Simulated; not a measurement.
# C2H5BO: single points with varied inputs

How do the results and run time of C2H5BO respond when the settings are drawn wide?

The runs use an electronic-structure code, Gaussian basis; the settings change from run to run.

## 1. The molecule

The structure was relaxed beforehand with PBE0-D4 in a triple-zeta def2 set.

SMILES `CBC=O`, 9 atoms, charge 0, spin multiplicity 1.

Atoms are counted from 1 here; the program's logs count them from 0.

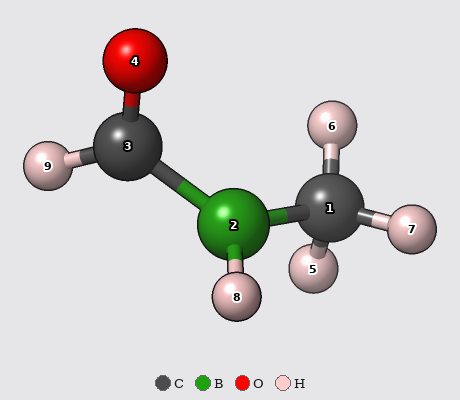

The geometry (carbon dark grey, boron green, oxygen red, hydrogen pink); atoms are numbered from 1 in the order of the file.

## 2. CCSD(T)/def2-mTZVP

Set apart from the defaults: correlated electrons set to outside_noble_gas, the search for lower states set to off.

in.yaml

```yaml
crystal:
  periodic: [false, false, false]
  atoms:
    - {symbol: C, position_ang: [-0.548817, 0.782712, -0.754731]}
    - {symbol: B, position_ang: [0.359588, -0.387114, -0.297879]}
    - {symbol: C, position_ang: [0.503654, -0.778704, 1.219197]}
    - {symbol: O, position_ang: [1.342807, -0.176487, 1.857400]}
    - {symbol: H, position_ang: [-1.489092, 0.306931, -1.079402]}
    - {symbol: H, position_ang: [-0.809611, 1.491869, 0.032488]}
    - {symbol: H, position_ang: [-0.170591, 1.313755, -1.630251]}
    - {symbol: H, position_ang: [1.001598, -1.026062, -1.083635]}
    - {symbol: H, position_ang: [-0.101037, -1.573200, 1.719714]}
basis:
  gaussian: {orbitals: def2-mTZVP}
hamiltonian: {xc: {name: HF}}
correlation: {method: ccsd_t, electrons: outside_noble_gas}
scf: {lower_state_search: off}
```

Run with:

```bash
> dft run in.yaml --threads 2 --pin off --events-out ev --progress --plain --max-ram 4352MiB
```

Standard output, cut to the lines that bear on the results:

```text
Functional definition: HF
  name "HF"
  cite "Fock, Z. Phys. 61, 126 (1930) doi:10.1007/BF01340294"
  parent pbe
[...]
919 factors; integrals over basis functions are off by at most 1.1e-3 eV
[...]
mean field -4849.56856881 eV, -178.2183577481 hartree, gradient 5.3e-6 eV, S^2 0.000000; 0 other end points of the search recorded, 0 dependent functions left out
4 core orbitals not correlated: weight in the atoms' cores, before any rotation towards them, 1.000 or more for the frozen orbitals, at most 0.000 for the correlated occupied ones
reference -4849.56856881 eV, -178.2183577481 hartree; 11, 11 occupied and 81, 81 virtual orbitals, 919 factors
second order -14.49526189 eV of doubles, -0.00000000 eV of singles
cycle   1  -14.77678651 eV  change   -2.8e-1 eV  update   1.1e-1
[...]
cycle  12  -15.39082612 eV  change   -1.4e-5 eV  update   1.1e-5
perturbative correction -0.57181945 eV, -0.0210139773 hartree
Total energy: -4865.53121438 eV, -178.8049741529 hartree
Checks for a lower state left out: stability, starts, cluster_reference, orbital_swaps, neighbouring_geometries, increment
```

Run time: 14 s. Hardware: 2 threads of AMD EPYC, shared host; peak memory 0.4 GiB.

T1 0.017.

## 3. RPA/def2-TZVPP

This run has atoms shaken by 0.03 Å, correlated electrons set to all.

in.yaml

```yaml
crystal:
  periodic: [false, false, false]
  atoms:
    - {symbol: C, position_ang: [-0.485847, 0.742484, -0.741709]}
    - {symbol: B, position_ang: [0.304064, -0.407803, -0.314522]}
    - {symbol: C, position_ang: [0.488128, -0.825226, 1.213790]}
    - {symbol: O, position_ang: [1.299144, -0.154426, 1.897058]}
    - {symbol: H, position_ang: [-1.511248, 0.260724, -1.088163]}
    - {symbol: H, position_ang: [-0.838195, 1.503094, 0.024327]}
    - {symbol: H, position_ang: [-0.203265, 1.353178, -1.632052]}
    - {symbol: H, position_ang: [1.012095, -0.988046, -1.118166]}
    - {symbol: H, position_ang: [-0.060805, -1.541830, 1.740941]}
basis:
  gaussian: {orbitals: def2-TZVPP}
hamiltonian: {xc: {name: HF}}
correlation: {method: rpa, electrons: all}
```

Launched as before.

Standard output:

```text
Functional definition: HF
  name "HF"
  cite "Fock, Z. Phys. 61, 126 (1930) doi:10.1007/BF01340294"
  parent pbe
  exchange = exact_x
  correlation = 0
1156 factors; integrals over basis functions are off by at most 8.6e-4 eV
mean field evaluation 1: about -4845.7512 eV, gradient 3.9e1 eV
mean field evaluation 2: about -4845.7533 eV, gradient 3.9e1 eV
mean field evaluation 4: about -4849.3541 eV, gradient 5.2e0 eV
mean field evaluation 8: about -4849.4427 eV, gradient 3.9e-1 eV
mean field -4849.44416020 eV, -178.2137858161 hartree, gradient 2.5e-6 eV, S^2 0.000000; 0 other end points of the search recorded, 0 dependent functions left out
reference -4849.44416020 eV, -178.2137858161 hartree; 15, 15 occupied and 179, 179 virtual orbitals, 1156 factors
Total energy: -4874.43027898 eV, -179.1320087451 hartree
```

Wall time 12 s (2 threads of AMD EPYC, shared host); peak memory 0.35 GiB.

## 4. HSE06/pcseg-2

This run has coordinates scaled by 0.96, finite nuclei, a point charge of -1.00 e beside it, D4 dispersion, the search for lower states set to off.

in.yaml

```yaml
crystal:
  periodic: [false, false, false]
  atoms:
    - {symbol: C, position_ang: [-0.526864, 0.751403, -0.724541]}
    - {symbol: B, position_ang: [0.345205, -0.371629, -0.285963]}
    - {symbol: C, position_ang: [0.483508, -0.747556, 1.170429]}
    - {symbol: O, position_ang: [1.289095, -0.169427, 1.783104]}
    - {symbol: H, position_ang: [-1.429528, 0.294654, -1.036226]}
    - {symbol: H, position_ang: [-0.777227, 1.432194, 0.031188]}
    - {symbol: H, position_ang: [-0.163768, 1.261205, -1.565041]}
    - {symbol: H, position_ang: [0.961534, -0.985020, -1.040290]}
    - {symbol: H, position_ang: [-0.096995, -1.510272, 1.650925]}
basis:
  gaussian: {orbitals: pcseg-2, nuclear_model: gaussian, point_charges: [{charge: -1.00, position_ang: [6.045, -0.327, -0.544]}]}
hamiltonian: {xc: {name: HSE06}, dispersion: d4}
scf: {lower_state_search: off}
```

Launched as before.

Standard output, cut to the lines that bear on the results:

```text
Functional definition: HSE06
  name "HSE06"
  cite "Heyd, Scuseria & Ernzerhof, J. Chem. Phys. 118, 8207 (2003) doi:10.1063/1.1564060"
  cite "Krukau, Vydrov, Izmaylov & Scuseria, J. Chem. Phys. 125, 224106 (2006) doi:10.1063/1.2404663"
  cite "Heyd & Scuseria, J. Chem. Phys. 120, 7274 (2004) doi:10.1063/1.1668634"
  cite "Ernzerhof & Perdew, J. Chem. Phys. 109, 3313 (1998) doi:10.1063/1.476928"
  cite "Perdew, Burke & Ernzerhof, Phys. Rev. Lett. 77, 3865 (1996) doi:10.1103/PhysRevLett.77.3865"
  parent pbe
[...]
  # The whole range is PBE's own exchange, as in plane waves. The composition of these papers is wPBEh.
[...]
912 factors; their error is unknown
80 factors; integrals over basis functions are off by at most 4.0e-7 eV
[...]
mean field -4873.04157151 eV, -179.0809746867 hartree, gradient 1.3e-6 eV, S^2 0.000000; 0 other end points of the search recorded, 0 dependent functions left out
reference -4873.04161971 eV, -179.0809764580 hartree; 15, 15 occupied and 175, 175 virtual orbitals, 912 factors
Total energy: -4873.13888415 eV, -179.0845508604 hartree
Checks for a lower state left out: stability, starts, cluster_reference, orbital_swaps, neighbouring_geometries, increment
```

Run time: 6.5 s. Hardware: 2 threads of AMD EPYC, shared host; peak memory 0.37 GiB.

## 5. CAM-B3LYP/def2-SVP

Set apart from the defaults: atoms shaken by 0.08 Å, the search for lower states set to off.

in.yaml

```yaml
crystal:
  periodic: [false, false, false]
  atoms:
    - {symbol: C, position_ang: [-0.512318, 0.768455, -0.716473]}
    - {symbol: B, position_ang: [0.308923, -0.362043, -0.300698]}
    - {symbol: C, position_ang: [0.588685, -0.885975, 1.240937]}
    - {symbol: O, position_ang: [1.309369, -0.119446, 1.864112]}
    - {symbol: H, position_ang: [-1.376991, 0.162449, -1.035208]}
    - {symbol: H, position_ang: [-0.855570, 1.432387, -0.011142]}
    - {symbol: H, position_ang: [-0.150733, 1.404948, -1.758878]}
    - {symbol: H, position_ang: [0.921033, -0.955375, -1.089651]}
    - {symbol: H, position_ang: [-0.201559, -1.518432, 1.853835]}
basis:
  gaussian: {orbitals: def2-SVP}
hamiltonian: {xc: {name: CAM-B3LYP}}
scf: {lower_state_search: off}
output: {forces: true}
```

The command is unchanged.

Standard output, cut to the lines that bear on the results:

```text
Functional definition: CAM-B3LYP
  name "CAM-B3LYP"
  cite "Yanai, Tew & Handy, Chem. Phys. Lett. 393, 51 (2004) doi:10.1016/j.cplett.2004.06.011"
  cite "Iikura, Tsuneda, Yanai & Hirao, J. Chem. Phys. 115, 3540 (2001) doi:10.1063/1.1383587"
  cite "Becke, Phys. Rev. A 38, 3098 (1988) doi:10.1103/PhysRevA.38.3098"
  cite "Lee, Yang & Parr, Phys. Rev. B 37, 785 (1988) doi:10.1103/PhysRevB.37.785"
  cite "Vosko, Wilk & Nusair, Can. J. Phys. 58, 1200 (1980) doi:10.1139/p80-159"
[...]
  # Exact exchange under (alpha + beta erf(omega r))/r, Becke's under what is left of 1/r.
[...]
824 factors; integrals over basis functions are off by at most 9.5e-4 eV
236 factors; integrals over basis functions are off by at most 1.3e-5 eV
[...]
mean field -4870.56547206 eV, -178.9899797102 hartree, gradient 1.1e-6 eV, S^2 0.000000; 0 other end points of the search recorded, 0 dependent functions left out
[...]
Atom 0 at    -0.512318     0.768455    -0.716473 Å, force     0.330235     1.980561    -4.873432 eV/Å
Atom 1 at     0.308923    -0.362043    -0.300698 Å, force     2.510496    -2.494228     1.959584 eV/Å
Atom 2 at     0.588685    -0.885975     1.240937 Å, force    -2.745738     2.532655     0.597658 eV/Å
Atom 3 at     1.309369    -0.119446     1.864112 Å, force     0.261162    -1.256270    -0.473387 eV/Å
Atom 4 at    -1.376991     0.162449    -1.035208 Å, force    -0.513638    -0.033952    -0.360395 eV/Å
Atom 5 at    -0.855570     1.432387    -0.011142 Å, force    -0.943092     1.924481     1.997365 eV/Å
Atom 6 at    -0.150733     1.404948    -1.758878 Å, force    -0.956667    -1.972061     2.972386 eV/Å
Atom 7 at     0.921033    -0.955375    -1.089651 Å, force     0.590793    -0.640288    -1.026643 eV/Å
Atom 8 at    -0.201559    -1.518432     1.853835 Å, force     1.466450    -0.040898    -0.793136 eV/Å
Dipole moment:    -0.460504    -0.111795    -0.342905 e Å
Checks for a lower state left out: stability, starts, cluster_reference, orbital_swaps, neighbouring_geometries, increment
```

It took 4.1 s on 2 threads of AMD EPYC, shared host.

Largest force 5.271 eV/Å, dipole 2.81 D.

## 6. PBE0/pcseg-2

Set apart from the defaults: atoms shaken by 0.15 Å.

in.yaml

```yaml
crystal:
  periodic: [false, false, false]
  atoms:
    - {symbol: C, position_ang: [-0.660380, 0.759568, -0.370784]}
    - {symbol: B, position_ang: [0.300636, -0.322635, -0.249822]}
    - {symbol: C, position_ang: [0.481875, -0.546992, 1.398680]}
    - {symbol: O, position_ang: [1.442307, -0.104224, 1.957838]}
    - {symbol: H, position_ang: [-1.509888, 0.132221, -1.089441]}
    - {symbol: H, position_ang: [-0.625193, 1.290248, -0.104199]}
    - {symbol: H, position_ang: [-0.019321, 1.186816, -1.735130]}
    - {symbol: H, position_ang: [0.933596, -0.873504, -1.058966]}
    - {symbol: H, position_ang: [-0.143191, -1.572229, 1.590981]}
basis:
  gaussian: {orbitals: pcseg-2}
hamiltonian: {xc: {name: PBE0}}
```

Launched as before.

Standard output:

```text
Functional definition: PBE0
  name "PBE0"
  cite "Adamo & Barone, J. Chem. Phys. 110, 6158 (1999) doi:10.1063/1.478522"
  cite "Perdew, Burke & Ernzerhof, Phys. Rev. Lett. 77, 3865 (1996) doi:10.1103/PhysRevLett.77.3865"
  parent pbe
  parameter a = 0.25
  parameter kappa = 0.804
  parameter beta = 0.06672455060314922
  exchange = (1 - a)*pbe_x(kappa = kappa, mu = beta*pi^2/3) + a*exact_x
  correlation = pbe_c(beta = beta)
912 factors; their error is unknown
mean field evaluation 1: about -4840.7642 eV, gradient 8.5e1 eV
mean field evaluation 2: about -4823.8054 eV, gradient 1.1e2 eV
mean field evaluation 4: about -4856.2014 eV, gradient 1.9e1 eV
mean field evaluation 8: about -4856.8959 eV, gradient 1.4e-1 eV
mean field evaluation 16: about -4856.8788 eV, gradient 1.6e-4 eV
mean field -4856.87877453 eV, -178.4870028534 hartree, gradient 3.2e-5 eV, S^2 0.000000; 0 other end points of the search recorded, 0 dependent functions left out
reference -4856.87881239 eV, -178.4870042445 hartree; 15, 15 occupied and 175, 175 virtual orbitals, 912 factors
Total energy: -4856.87881239 eV, -178.4870042445 hartree
```

It took 7.5 s on 2 threads of AMD EPYC, shared host; peak memory 0.34 GiB.

[end of part 1 of 2]
